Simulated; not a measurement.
Single-point calculation, with input and output: C₄F₈ (charge +4)

- system: C₄F₈, charge +4
- method: RKS rPW86-PBE-d3bj/6-31G*

Some settings of this run were made unusual or wrong on purpose. The geometry comes from this level: PBE0-D4/def2-TZVP.

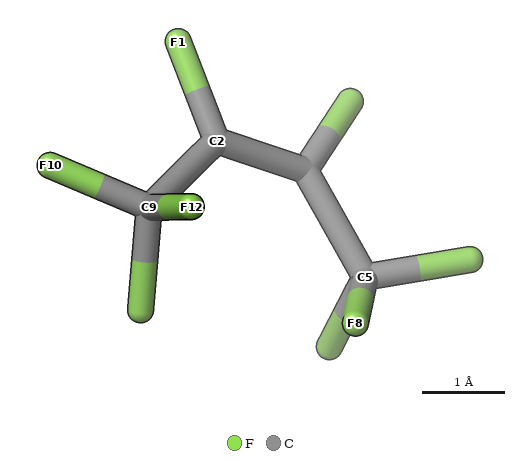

Fig. 1: The structure (stick view, seen at a tilt; atoms are numbered from 1 in the order of the input).

Outcome

| quantity | value |
| --- | --- |
| outcome | converged |
| total energy | −25841.7909 eV |
| mean-field energy | −25841.5249 eV |
| dispersion energy | −0.2660 eV |
| SCF solution under orbital rotations | stable |
| hardware | 4 CPU threads, shared host |
| wall time | 28 s (CPU time 1.7 min) |
| peak memory | 0.77 GiB |

What went wrong

A setting was made wrong on purpose: charge. The program still converged, but the numbers can't be taken as results for the intended system.

Input
```yaml
crystal:
  periodic: [false, false, false]
  atoms:
    - {symbol: F, position_ang: [-0.934783, -1.117925, 1.829134]}
    - {symbol: C, position_ang: [-0.361270, -0.591297, 0.761186]}
    - {symbol: C, position_ang: [-0.516409, 0.705615, 0.524001]}
    - {symbol: F, position_ang: [-1.275263, 1.420701, 1.336799]}
    - {symbol: C, position_ang: [0.073591, 1.530498, -0.598886]}
    - {symbol: F, position_ang: [-0.746333, 1.576056, -1.649597]}
    - {symbol: F, position_ang: [0.258674, 2.775482, -0.171601]}
    - {symbol: F, position_ang: [1.244120, 1.051302, -1.003794]}
    - {symbol: C, position_ang: [0.408995, -1.606263, -0.061724]}
    - {symbol: F, position_ang: [-0.049849, -2.822190, 0.211613]}
    - {symbol: F, position_ang: [0.264727, -1.392087, -1.366164]}
    - {symbol: F, position_ang: [1.710899, -1.584989, 0.222932]}
basis:
  gaussian: {orbitals: "6-31G*"}
total_charge: 4
hamiltonian: {xc: {name: rPW86-PBE}, dispersion: d3bj}
scf: {lower_state_search: light}
```

Run as:
```bash
dft run in.yaml --threads 4 --pin off --events-out ev --progress --plain --max-ram 66560MiB --backend cpu
```

Output
```
Functional definition: rPW86-PBE
  name "rPW86-PBE"
  cite "Murray, Lee & Langreth, J. Chem. Theory Comput. 5, 2754 (2009) doi:10.1021/ct900365q"
  cite "Perdew, Burke & Ernzerhof, Phys. Rev. Lett. 77, 3865 (1996) doi:10.1103/PhysRevLett.77.3865"
  parent pbe
  exchange = rpw86_x
  correlation = pbe_c
1660 factors; their error is unknown
mean field evaluation 1: about -25816.1696 eV, gradient 1.2e2 eV
mean field evaluation 2: about -25186.5926 eV, gradient 4.9e2 eV
mean field evaluation 4: about -25750.4004 eV, gradient 1.7e2 eV
mean field evaluation 8: about -25841.1889 eV, gradient 8.8e0 eV
mean field evaluation 16: about -25841.3294 eV, gradient 2.2e-5 eV
mean field evaluation 32: about -25833.7173 eV, gradient 3.5e1 eV
mean field evaluation 64: about -25836.7313 eV, gradient 1.4e1 eV
mean field evaluation 96: about -25839.9261 eV, gradient 5.7e0 eV
mean field evaluation 128: about -25841.5248 eV, gradient 1.2e-5 eV
mean field evaluation 160: about -25833.5132 eV, gradient 3.1e1 eV
mean field evaluation 192: about -25834.7301 eV, gradient 1.5e1 eV
mean field evaluation 224: about -25841.2590 eV, gradient 2.8e0 eV
mean field -25841.52480783 eV, -949.6585206730 hartree, gradient 3.2e-6 eV, S^2 0.000000; 16 other end points of the search recorded, 0 dependent functions left out
reference -25841.52486257 eV, -949.6585226848 hartree; 46, 46 occupied and 134, 134 virtual orbitals, 1660 factors
Total energy: -25841.79085642 eV, -949.6682977783 hartree
```

Hardware used: 4 threads of AMD EPYC 7R13. The machine was shared with other jobs. The program was a development build.
